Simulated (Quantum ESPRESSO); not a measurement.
# Neighbours in CoO, shell by shell

CoO (space group R3̄m, No. 166), a = 2.747 Å and c = 8.015 Å. The picture shows the structure after relaxing cell and atoms with PBEsol in Quantum ESPRESSO.

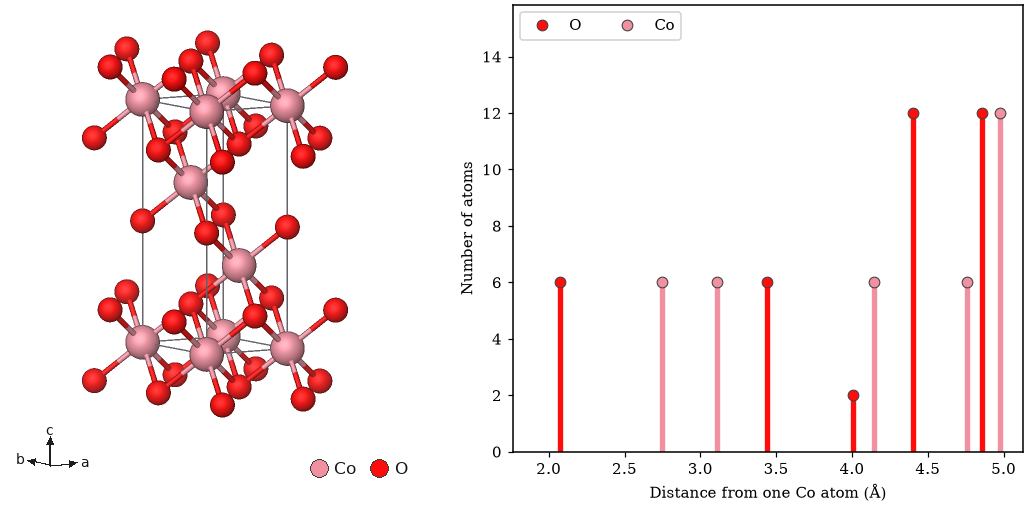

Counting outward from one Co, the atoms come in shells: 6 O at 2.07 Å, 6 Co at 2.75 Å, 6 Co at 3.11 Å and 6 O at 3.44 Å. These are the distances at which a pair distribution function of the crystal peaks. The nearest other Co atoms lie 2.75 Å away, 1.32 times as far as the first shell.

```
distance (Å)  element  atoms
       2.073        O      6
       2.747       Co      6
       3.107       Co      6
       3.441        O      6
       4.007        O      2
       4.147       Co      6
       4.403        O     12
       4.757       Co      6
       4.858        O     12
       4.974       Co     12
```

Cost of the run (Quantum ESPRESSO's pw.x, cell relaxation, PBEsol, spin-polarised, CoO, 4 atoms, k-mesh 9×9×9, cutoff 612.3 eV): 8.2 min of wall time on 8 MPI ranks of Arm Neoverse V1, shared host.

[This study's Quantum ESPRESSO runs used version 7.5.]
